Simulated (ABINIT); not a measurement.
**Run report: MgO₂, dielectric calculation (part 1 of 3)**

- system: MgO₂ (3 atoms in the cell)
- method: Kohn-Sham DFT of a periodic cell, LDA, PseudoDojo NC SR LDA v0.4.1 standard, no spin polarisation (ABINIT 10.8.3)

The structure derives from a Materials Project entry.

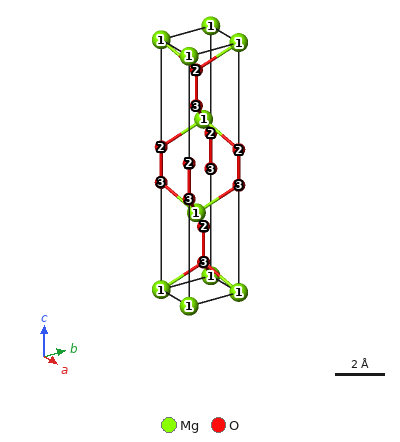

Fig. 1: The input geometry (ball-and-stick view of the cell 3 times as large as that of the calculation, set on its symmetry axes, seen slightly off an axis; atoms are numbered from 1 in the order of the input). Near neighbours in the crystal (not all of them lie inside the picture): Mg has 6 O at 2.11 Å; O has 3 Mg at 2.11 Å and 1 O at 1.49 Å.

## The input
```
# Datasets
ndtset 3

# Pseudopotentials
pp_dirpath "./"
pseudos "Mg.upf, O.upf"

# Structure
acell 3*1.0 Angstrom
rprim
     1.6047610160     0.9265092046     3.4939788749
    -1.6047610160     0.9265092046     3.4939788749
     0.0000000000    -1.8530184092     3.4939788749
ntypat 2
znucl 12 8
natom 3
typat 1 2 2
xred
            0.0            0.0            0.0
   0.5712140000   0.5712140000   0.5712140000
   0.4287860000   0.4287860000   0.4287860000

# Plane-wave basis
ecut 40.0

# k points
ngkpt 8 8 8
nshiftk 1
shiftk 0.0 0.0 0.0

# Exchange and correlation
ixc 7

# Bands and occupations
nband 11
occopt 1

# SCF cycle
nstep 80
diemac 6.0

# Output
prteig 0
prtebands 0
prtwf 0
prtden 0
prtpot 0

# Dataset 1: ground state
kptopt1 1
tolvrs1 1.0e-15
prtwf1 1

# Dataset 2: derivatives of the wave functions by k
iscf2 -3
rfelfd2 2
rfdir2 1 1 1
getwfk2 1
kptopt2 2
nqpt2 1
qpt2 0.0 0.0 0.0
tolwfr2 1.0e-18
prtwf2 1

# Dataset 3: response at q = 0 to electric field
rfelfd3 3
rfdir3 1 1 1
getwfk3 1
getddk3 2
kptopt3 2
nqpt3 1
qpt3 0.0 0.0 0.0
tolvrs3 1.0e-9
```

## File mrgddb.in
```
merged_DDB
MgO2
2
runo_DS1_DDB
runo_DS3_DDB
```

## File anaddb.abi
```
ddb_filepath "merged_DDB"
output_file "anaddb.abo"
outdata_prefix "ana"
asr 2
chneut 1
dipdip 1
dieflag 2
enunit 0
```

Machine: 4 threads of Arm Neoverse V1, 24 GiB of memory available, shared host.

Command:
```bash
mpirun --bind-to none -np 4 abinit run.abi > log 2>&1
mrgddb < mrgddb.in > mrgddb.log 2>&1
anaddb anaddb.abi > anaddb.log 2>&1
```

## Log
```
.Version 10.8.3 of ABINIT
 DATASET    1 : space group R-3 m (#166); Bravais hR (rhombohedral)
================================================================================
 Values of the parameters that define the memory need for DATASET  1.
     intxc =       0    ionmov =       0      iscf =       7    lmnmax =       5
     lnmax =       5     mgfft =      45  mpssoang =       3    mqgrid =    3001
     natom =       3  nloc_mem =       1    nspden =       1   nspinor =       1
    nsppol =       1      nsym =      12    n1xccc =    2501    ntypat =       2
    occopt =       1   xclevel =       1
       mpw =        2562          nfft =       91125          nkpt =          65
================================================================================
================================================================================

 DATASET    2 : space group R-3 m (#166); Bravais hR (rhombohedral)
================================================================================
 Values of the parameters that define the memory need for DATASET  2 (RF).
     intxc =       0      iscf =      -3    lmnmax =       5     lnmax =       5
     mgfft =      45  mpssoang =       3    mqgrid =    3001     natom =       3
  nloc_mem =       1    nspden =       1   nspinor =       1    nsppol =       1
      nsym =      12    n1xccc =    2501    ntypat =       2    occopt =       1
   xclevel =       1
      nfft =       91125          nkpt =         260
================================================================================
================================================================================

 DATASET    3 : space group R-3 m (#166); Bravais hR (rhombohedral)
================================================================================
 Values of the parameters that define the memory need for DATASET  3 (RF).
     intxc =       0      iscf =       7    lmnmax =       5     lnmax =       5
     mgfft =      45  mpssoang =       3    mqgrid =    3001     natom =       3
  nloc_mem =       1    nspden =       1   nspinor =       1    nsppol =       1
      nsym =      12    n1xccc =    2501    ntypat =       2    occopt =       1
   xclevel =       1
      nfft =       91125          nkpt =         260
================================================================================
================================================================================

--------------------------------------------------------------------------------
------------- Echo of variables that govern the present computation ------------
--------------------------------------------------------------------------------
 -outvars: echo values of preprocessed input variables --------
            acell      1.8897261259E+00  1.8897261259E+00  1.8897261259E+00 Bohr
              amu      2.43050000E+01  1.59994000E+01
           diemac      6.00000000E+00
             ecut      4.00000000E+01 Hartree
           getddk1          0
           getddk2          0
           getddk3          2
           getwfk1          0
           getwfk2          1
           getwfk3          1
             iscf1          7
             iscf2         -3
             iscf3          7
                       outvar_i_n : Printing only first  50 k-points.
              ixc           7
           jdtset        1    2    3
                       outvar_i_n : Printing only first  50 k-points.
           kptopt1          1
           kptopt2          2
           kptopt3          2
         kptrlatt        8    0    0      0    8    0      0    0    8
          kptrlen      4.85209411E+01
            natom           3
            nband1         11
            nband2         11
            nband3         11
           ndtset           3
            ngfft          45      45      45
             nkpt1         65
             nkpt2        260
             nkpt3        260
             nqpt1          0
             nqpt2          1
             nqpt3          1
            nstep          80
             nsym          12
           ntypat           2
        optdriver1          0
        optdriver2          1
        optdriver3          1
           prtden           0
        prtebands           0
           prteig           0
            prtwf1          1
            prtwf2          1
            prtwf3          0
           rfelfd1          0
           rfelfd2          2
           rfelfd3          3
            rprim      1.6047610160E+00  9.2650920460E-01  3.4939788749E+00
                      -1.6047610160E+00  9.2650920460E-01  3.4939788749E+00
                       0.0000000000E+00 -1.8530184092E+00  3.4939788749E+00
          spgroup         166
           tolvrs1     1.00000000E-15
           tolvrs2     0.00000000E+00
           tolvrs3     1.00000000E-09
           tolwfr1     0.00000000E+00
           tolwfr2     1.00000000E-18
           tolwfr3     0.00000000E+00
            typat      1  2  2
                       outvars : Printing only first  50 k-points.
           xangst      0.0000000000E+00  0.0000000000E+00  0.0000000000E+00
                       1.1139817341E-17 -2.6873276925E-16  5.9874289471E+00
                      -1.1139817341E-17 -5.4494545693E-17  4.4945076776E+00
            xcart      0.0000000000E+00  0.0000000000E+00  0.0000000000E+00
                       2.1051203868E-17 -5.0783133494E-16  1.1314600908E+01
                      -2.1051203868E-17 -1.0297976672E-16  8.4933885814E+00
             xred      0.0000000000E+00  0.0000000000E+00  0.0000000000E+00
                       5.7121400000E-01  5.7121400000E-01  5.7121400000E-01
                       4.2878600000E-01  4.2878600000E-01  4.2878600000E-01
            znucl       12.00000    8.00000

================================================================================

 chkinp: Checking input parameters for consistency, jdtset=   1.

 chkinp: Checking input parameters for consistency, jdtset=   2.

 chkinp: Checking input parameters for consistency, jdtset=   3.

================================================================================
== DATASET  1 ==================================================================

--- !DatasetInfo
iteration_state: {dtset: 1, }
dimensions: {natom: 3, nkpt: 65, mband: 11, nsppol: 1, nspinor: 1, nspden: 1, mpw: 2562, }
cutoff_energies: {ecut:  40.0, pawecutdg:  -1.0, }
electrons: {nelect:   2.20000000E+01, charge:   0.00000000E+00, occopt:   1.00000000E+00, tsmear:   1.00000000E-02, }
meta: {optdriver: 0, ionmov: 0, optcell: 0, iscf: 7, paral_kgb: 0, }
...

 Exchange-correlation functional for the present dataset will be:
  LDA: Perdew-Wang 92 LSD fit to Ceperley-Alder data - ixc=7
  J.P.Perdew and Y.Wang, PRB 45, 13244 (1992)

 Real(R)+Recip(G) space primitive vectors, cartesian coordinates (Bohr,Bohr^-1):
 R(1)=  3.0325588  1.7508486  6.6026632  G(1)=  0.1648773  0.0951919  0.0504847
 R(2)= -3.0325588  1.7508486  6.6026632  G(2)= -0.1648773  0.0951919  0.0504847
 R(3)=  0.0000000 -3.5016973  6.6026632  G(3)=  0.0000000 -0.1903839  0.0504847
 Unit cell volume ucvol=  2.1034308E+02 bohr^3
 Angles (23,13,12)=  4.78776427E+01  4.78776427E+01  4.78776427E+01 degrees

 getcut: wavevector=  0.0000  0.0000  0.0000  ngfft=  45  45  45
         ecut(hartree)=     40.000   => boxcut(ratio)=   2.06818

--- Pseudopotential description ------------------------------------------------
- pspini: atom type   1  psp file is ./Mg.upf
  12.00000  10.00000  180309                  znucl, zion, pspdat
12 -1012 1 -1 1510                            pspcod,pspxc,lmax,lloc,mmax
     nproj     2     2     0

- pspini: atom type   2  psp file is ./O.upf
   8.00000   6.00000  201201                  znucl, zion, pspdat
12 -1012 2 -1 926                             pspcod,pspxc,lmax,lloc,mmax
     nproj     2     2     1

   4.79305132E+02                                ecore*ucvol(ha*bohr**3)
--------------------------------------------------------------------------------

================================================================================

--- !BeginCycle
iteration_state: {dtset: 1, }
solver: {iscf: 7, nstep: 80, nline: 4, wfoptalg: 0, }
tolerances: {tolvrs: 1.00E-15, }
...

     iter   Etot(hartree)      deltaE(h)  residm     vres2
 ETOT  1  -92.158321511481    -9.216E+01 2.344E-01 2.711E+02
 ETOT  2  -92.293025026630    -1.347E-01 9.758E-03 1.550E+02
 ETOT  3  -92.317398133929    -2.437E-02 1.133E-03 6.300E+00
 ETOT  4  -92.318184502946    -7.864E-04 1.351E-04 5.051E-02
 ETOT  5  -92.318208065984    -2.356E-05 2.263E-05 1.742E-03
 ETOT  6  -92.318210388072    -2.322E-06 3.580E-06 3.003E-05
 ETOT  7  -92.318210736929    -3.489E-07 1.032E-06 1.910E-06
 ETOT  8  -92.318210796115    -5.919E-08 1.383E-07 2.331E-06
 ETOT  9  -92.318210806963    -1.085E-08 5.734E-08 5.184E-09
 ETOT 10  -92.318210808895    -1.932E-09 7.659E-09 8.896E-08
 ETOT 11  -92.318210809268    -3.724E-10 3.229E-09 1.351E-09
 ETOT 12  -92.318210809339    -7.151E-11 4.297E-10 3.100E-09
 ETOT 13  -92.318210809351    -1.151E-11 1.826E-10 6.715E-13
 ETOT 14  -92.318210809356    -4.846E-12 2.422E-11 2.380E-11
 ETOT 15  -92.318210809355     9.948E-13 1.032E-11 2.233E-12
 ETOT 16  -92.318210809355    -2.984E-13 1.347E-12 2.012E-14
 ETOT 17  -92.318210809354     4.832E-13 5.575E-13 2.246E-13
 ETOT 18  -92.318210809357    -2.473E-12 7.148E-14 7.371E-16

 At SCF step   18       vres2   =  7.37E-16 < tolvrs=  1.00E-15 =>converged.

 Cartesian components of stress tensor (hartree/bohr^3)
  sigma(1 1)=  2.97913287E-04  sigma(3 2)=  0.00000000E+00
  sigma(2 2)=  2.97913286E-04  sigma(3 1)=  0.00000000E+00
  sigma(3 3)=  4.52482659E-04  sigma(2 1)=  0.00000000E+00

--- !ResultsGS
iteration_state: {dtset: 1, }
comment   : Summary of ground state results
lattice_vectors:
- [  3.0325588,   1.7508486,   6.6026632, ]
- [ -3.0325588,   1.7508486,   6.6026632, ]
- [  0.0000000,  -3.5016973,   6.6026632, ]
lattice_lengths: [   7.47376,    7.47376,    7.47376, ]
lattice_angles: [ 47.878,  47.878,  47.878, ] # degrees, (23, 13, 12)
lattice_volume:   2.1034308E+02
convergence: {deltae: -2.473E-12, res2:  7.371E-16, residm:  7.148E-14, diffor: null, }
etotal    :  -9.23182108E+01
entropy   :   0.00000000E+00
fermie    :   1.16844147E-01
cartesian_stress_tensor: # hartree/bohr^3
- [  2.97913287E-04,   0.00000000E+00,   0.00000000E+00, ]
- [  0.00000000E+00,   2.97913286E-04,   0.00000000E+00, ]
- [  0.00000000E+00,   0.00000000E+00,   4.52482659E-04, ]
pressure_GPa:  -1.0281E+01
xred      :
- [  0.0000E+00,   0.0000E+00,   0.0000E+00, Mg]
- [  5.7121E-01,   5.7121E-01,   5.7121E-01,  O]
- [  4.2879E-01,   4.2879E-01,   4.2879E-01,  O]
cartesian_forces: # hartree/bohr
- [ -0.00000000E+00,  -0.00000000E+00,  -0.00000000E+00, ]
- [  3.44480585E-20,   1.20028683E-18,  -8.25465267E-03, ]
- [ -3.44480585E-20,  -1.20028683E-18,   8.25465267E-03, ]
force_length_stats: {min:   0.00000000E+00, max:   8.25465267E-03, mean:   5.50310178E-03, }
...

 Integrated electronic density in atomic spheres:
 ------------------------------------------------
 Atom  Sphere_radius  Integrated_density
    1        2.00000          8.37274450
    2        2.00000          6.27524421
    3        2.00000          6.27524421
================================================================================

 ----iterations are completed or convergence reached----

 Mean square residual over all n,k,spin=   14.218E-17; max=  71.475E-15
 reduced coordinates (array xred) for    3 atoms
       0.000000000000      0.000000000000      0.000000000000
       0.571214000000      0.571214000000      0.571214000000
       0.428786000000      0.428786000000      0.428786000000
 rms dE/dt=  4.4501E-02; max dE/dt=  5.4503E-02; dE/dt below (all hartree)
    1       0.000000000000      0.000000000000      0.000000000000
    2       0.054502691108      0.054502691108      0.054502691108
    3      -0.054502691108     -0.054502691108     -0.054502691108

 cartesian coordinates (angstrom) at end:
    1      0.00000000000000     0.00000000000000     0.00000000000000
    2      0.00000000000000    -0.00000000000000     5.98742894714139
    3     -0.00000000000000    -0.00000000000000     4.49450767755861

 cartesian forces (hartree/bohr) at end:
    1     -0.00000000000000    -0.00000000000000    -0.00000000000000
    2      0.00000000000000     0.00000000000000    -0.00825465266971
    3     -0.00000000000000    -0.00000000000000     0.00825465266971
 frms,max,avg= 3.8912806E-03 8.2546527E-03   0.000E+00  0.000E+00  0.000E+00 h/b

 cartesian forces (eV/Angstrom) at end:
    1     -0.00000000000000    -0.00000000000000    -0.00000000000000
    2      0.00000000000000     0.00000000000000    -0.42447130686337
    3     -0.00000000000000    -0.00000000000000     0.42447130686337
 frms,max,avg= 2.0009769E-01 4.2447131E-01   0.000E+00  0.000E+00  0.000E+00 e/A
 length scales=  1.889726125908  1.889726125908  1.889726125908 bohr
              =  1.000000000000  1.000000000000  1.000000000000 angstroms
 Fermi (or HOMO) energy (hartree) =   0.11684   Average Vxc (hartree)=  -0.40576
 Eigenvalues (hartree) for nkpt=  65  k points:
 kpt#   1, nband= 11, wtk=  0.00195, kpt=  0.0000  0.0000  0.0000 (reduced coord)
  -2.55580   -1.35947   -1.35845   -1.35845   -0.65638   -0.40419   -0.16900   -0.00504
  -0.00504    0.08739    0.08739
 prteigrs : prtvol=0 or 1, do not print more k-points.

--- !EnergyTerms
iteration_state     : {dtset: 1, }
comment             : Components of total free energy in Hartree
kinetic             :  5.58019155290848E+01
hartree             :  2.75982341974713E+01
xc                  : -1.59223966068111E+01
Ewald energy        : -5.49527945355472E+01
psp_core            :  2.27868266232753E+00
local_psp           : -8.37312953905911E+01
non_local_psp       : -2.33905566652909E+01
total_energy        : -9.23182108093568E+01
total_energy_eV     : -2.51210649187131E+03
band_energy         : -1.55272245605742E+01
...

 Cartesian components of stress tensor (hartree/bohr^3)
  sigma(1 1)=  2.97913287E-04  sigma(3 2)=  0.00000000E+00
  sigma(2 2)=  2.97913286E-04  sigma(3 1)=  0.00000000E+00
  sigma(3 3)=  4.52482659E-04  sigma(2 1)=  0.00000000E+00

-Cartesian components of stress tensor (GPa)         [Pressure= -1.0281E+01 GPa]
- sigma(1 1)=  8.76491150E+00  sigma(3 2)=  0.00000000E+00
- sigma(2 2)=  8.76491148E+00  sigma(3 1)=  0.00000000E+00
- sigma(3 3)=  1.33124994E+01  sigma(2 1)=  0.00000000E+00

================================================================================
== DATASET  2 ==================================================================

--- !DatasetInfo
iteration_state: {dtset: 2, }
dimensions: {natom: 3, nkpt: 260, mband: 11, nsppol: 1, nspinor: 1, nspden: 1, mpw: 2562, }
cutoff_energies: {ecut:  40.0, pawecutdg:  -1.0, }
electrons: {nelect:   2.20000000E+01, charge:   0.00000000E+00, occopt:   1.00000000E+00, tsmear:   1.00000000E-02, }
meta: {optdriver: 1, rfelfd: 2, }
...

 mkfilename : getwfk/=0, take file _WFK from output of DATASET   1.

 Exchange-correlation functional for the present dataset will be:
  LDA: Perdew-Wang 92 LSD fit to Ceperley-Alder data - ixc=7
  J.P.Perdew and Y.Wang, PRB 45, 13244 (1992)

 Real(R)+Recip(G) space primitive vectors, cartesian coordinates (Bohr,Bohr^-1):
 R(1)=  3.0325588  1.7508486  6.6026632  G(1)=  0.1648773  0.0951919  0.0504847
 R(2)= -3.0325588  1.7508486  6.6026632  G(2)= -0.1648773  0.0951919  0.0504847
 R(3)=  0.0000000 -3.5016973  6.6026632  G(3)=  0.0000000 -0.1903839  0.0504847
 Unit cell volume ucvol=  2.1034308E+02 bohr^3
 Angles (23,13,12)=  4.78776427E+01  4.78776427E+01  4.78776427E+01 degrees
 setup1 : take into account q-point for computing boxcut.

 getcut: wavevector=  0.0000  0.0000  0.0000  ngfft=  45  45  45
         ecut(hartree)=     40.000   => boxcut(ratio)=   2.06818
--------------------------------------------------------------------------------

 ==>  initialize data related to q vector <==

 The list of irreducible perturbations for this q vector is:
    1)    idir= 1    ipert=   4
    2)    idir= 2    ipert=   4
    3)    idir= 3    ipert=   4

================================================================================
```

Timing: the ABINIT run behind this (3 atoms in its input) took 8.3 min of wall time on 4 MPI ranks of Arm Neoverse V1. The machine was shared with other jobs, which can slow a run.
